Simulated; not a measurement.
# MgSe: n-type power factor against doping

MgSe, cubic, space group Fm3̄m (No. 225), a = 5.451 Å, at 600 K. The bands were computed in Quantum ESPRESSO with PBEsol on 18 × 18 × 18 k-points. The Boltzmann equation is solved for rigid bands with a constant relaxation time τ.

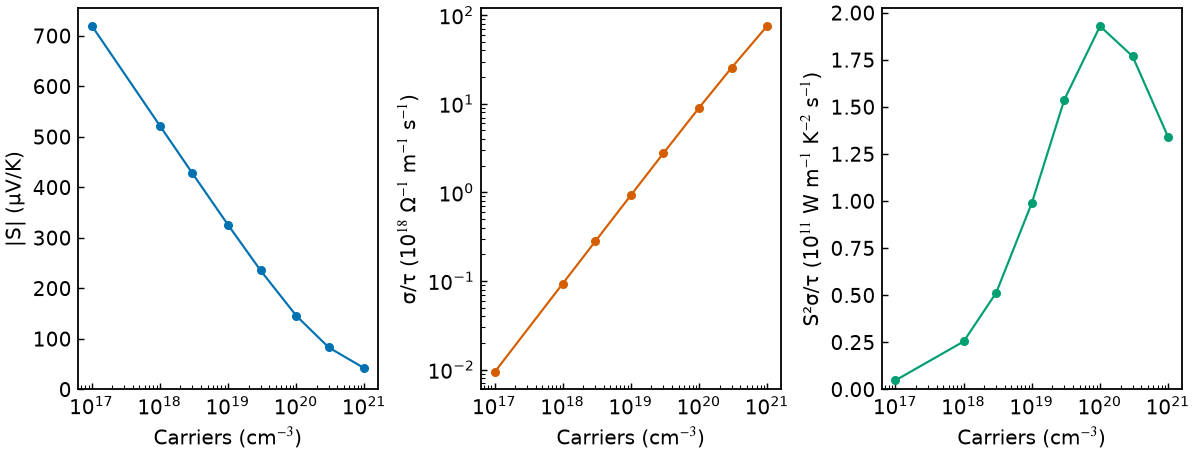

|S| falls with doping while the conductivity rises, so their combination S²σ has a best doping. Of the dopings shown, 10²⁰ cm⁻³ gives the largest S²σ/τ, 1.93 × 10¹¹ W m⁻¹ K⁻² s⁻¹, with |S| = 146 µV/K. To turn this into a power factor one needs τ, which these bands don't give: with τ = 10 fs it would be 19 µW cm⁻¹ K⁻². Whether the crystal can be doped that far is another question. The runs have no spin–orbit coupling.

Wall times in the study that this comes from, which may hold more runs than are used here (MgSe, 2 atoms), on shared hosts:

| program | run | level | k-mesh | cutoff | dense mesh | hardware | runs | wall time |
| --- | --- | --- | --- | --- | --- | --- | --- | --- |
| Quantum ESPRESSO's pw.x | SCF | PBEsol | 6×6×6 | 86 Ry | – | 4 MPI ranks of Intel Xeon 6975P-C (Granite Rapids) | 1 | 2.8 s |
| Quantum ESPRESSO's pw.x | SCF | PBEsol | 8×8×8 | 86 Ry | – | 4 MPI ranks of Intel Xeon 6975P-C (Granite Rapids) | 7 | 5 to 8.7 s each |
| Quantum ESPRESSO's pw.x | states at fixed density | PBEsol | 20×20×20 | 86 Ry | 20×20×20 | 4 MPI ranks of Intel Xeon 6975P-C (Granite Rapids) | 1 | 22 s |
| Quantum ESPRESSO's pw.x | bands at fixed density | PBEsol | – | 86 Ry | – | 4 MPI ranks of Intel Xeon 6975P-C (Granite Rapids) | 7 | 1.3 to 14 s each |
| Quantum ESPRESSO's ph.x | phonons by linear response | PBEsol | 8×8×8 | 86 Ry | – | 4 MPI ranks of Intel Xeon 6975P-C (Granite Rapids) | 1 | 1.7 min |
| Quantum ESPRESSO's dynmat.x | zone-centre modes, IR and Raman | PBEsol | 8×8×8 | 86 Ry | – | 1 thread of Intel Xeon 6975P-C (Granite Rapids) | 2 | 0.63 to 0.65 s each |
| Quantum ESPRESSO's pw.x | SCF | PBEsol, spin-orbit | 8×8×8 | 86 Ry | – | 4 MPI ranks of Intel Xeon 6975P-C (Granite Rapids) | 1 | 17 s |
| Quantum ESPRESSO's pw.x | states at fixed density | PBEsol, spin-orbit | 16×16×16 | 86 Ry | 16×16×16 | 4 MPI ranks of Intel Xeon 6975P-C (Granite Rapids) | 1 | 58 s |
| Quantum ESPRESSO's pw.x | bands at fixed density | PBEsol, spin-orbit | – | 86 Ry | – | 4 MPI ranks of Intel Xeon 6975P-C (Granite Rapids) | 1 | 62 s |
| Quantum ESPRESSO's pw.x | SCF | PBEsol | 8×8×8 | 45 Ry | – | 4 MPI ranks of Intel Xeon 6975P-C (Granite Rapids) | 1 | 2.9 s |
| Quantum ESPRESSO's pw.x | states at fixed density | PBEsol | 18×18×18 | 45 Ry | 18×18×18 | 4 MPI ranks of Intel Xeon 6975P-C (Granite Rapids) | 1 | 9.7 s |
| Quantum ESPRESSO's pw.x | bands at fixed density | PBEsol | – | 45 Ry | – | 4 MPI ranks of Intel Xeon 6975P-C (Granite Rapids) | 1 | 9.5 s |

Each time is that of one step. Some steps read the files of earlier runs, which need not all be listed here.

[This study's Quantum ESPRESSO runs used version 7.5.]
